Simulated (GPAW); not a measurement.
CsSnBr3 (Pm-3m), treated twice.

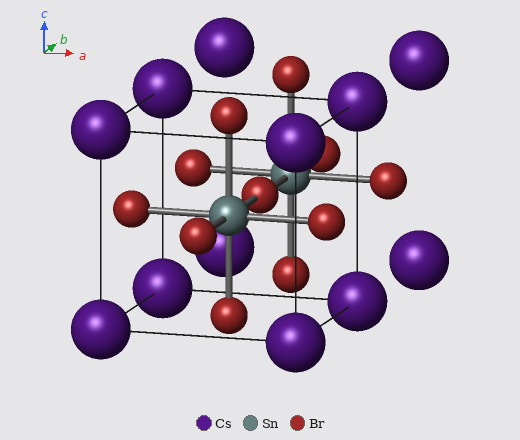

The structure (caesium purple, tin teal, bromine red). 1×2×1 cells are drawn. Some periodic images of atoms are drawn too.

```xyz
5
Lattice="5.8390 0.0000 0.0000 0.0000 5.8390 0.0000 0.0000 0.0000 5.8390" Properties=species:S:1:pos:R:3 pbc="T T T"
Cs    0.0000    0.0000    0.0000
Sn    2.9195    2.9195    2.9195
Br    2.9195    0.0000    2.9195
Br    2.9195    2.9195    0.0000
Br    0.0000    2.9195    2.9195
```

The cell and positions are those that the Materials Project relaxed with its own functionals (PBE, PBE+U or r2SCAN), kept fixed. Spin-orbit coupling is left out unless a run names it.

The first (GPAW, G0W0 on PBE, PAW, 4×4×4 mesh, 323 bands, screening to 80 eV, Godby-Needs plasmon pole) moved the gap on the mesh from 0.48 eV to 0.84 eV.

Q: What gap does the second give (GPAW, G0W0 with rALDA vertex on PBE, PAW, 4×4×4 mesh, 150 bands, screening to 48 eV, Godby-Needs plasmon pole)?

0.87 eV, that is +0.03 eV from the first. 

These stock PAW sets were not made for GW; the filled d or f shell of Br lies in the frozen core, which bears on start and correction.

In the G0W0 with rALDA vertex run levels were corrected at 2 k points alone, so a gap called «on the mesh» is the least over those, and an edge elsewhere would be missed.

Wall times in the study that this comes from, which may hold more runs than are used here (GPAW, PBE, CsSnBr3, 5 atoms, k-mesh 4×4×4, cutoff 450 eV), all on 8 MPI ranks of Intel Xeon Platinum 8488C (Sapphire Rapids), shared host:

| run | bands | screening cutoff | frequencies | wall time |
| --- | --- | --- | --- | --- |
| states at fixed density | 333 | – | – | 2.3 min |
| GW | 323 | 80 eV | plasmon pole | 26 min |
| GW | 150 | 48 eV | plasmon pole | 5.3 min |

Each time is that of one step. Some steps read the files of earlier runs, which need not all be listed here.

[Paths, hosts, dates, memory and timing lines, banners, echoed tables and standing remarks are left out of the program output.]

[Logs are printed without paths, hosts, clocks, repeated set-up lines and the standing remarks that a program may print on its own settings, such as how far it seeks lower states.]

[Runs of the session that timed out or met a known fault of the program may be left out.]

[Hosts, paths, dates, database ids (printed as entryN), source tags and the programs' standing remarks are cut or masked in the printed files.]
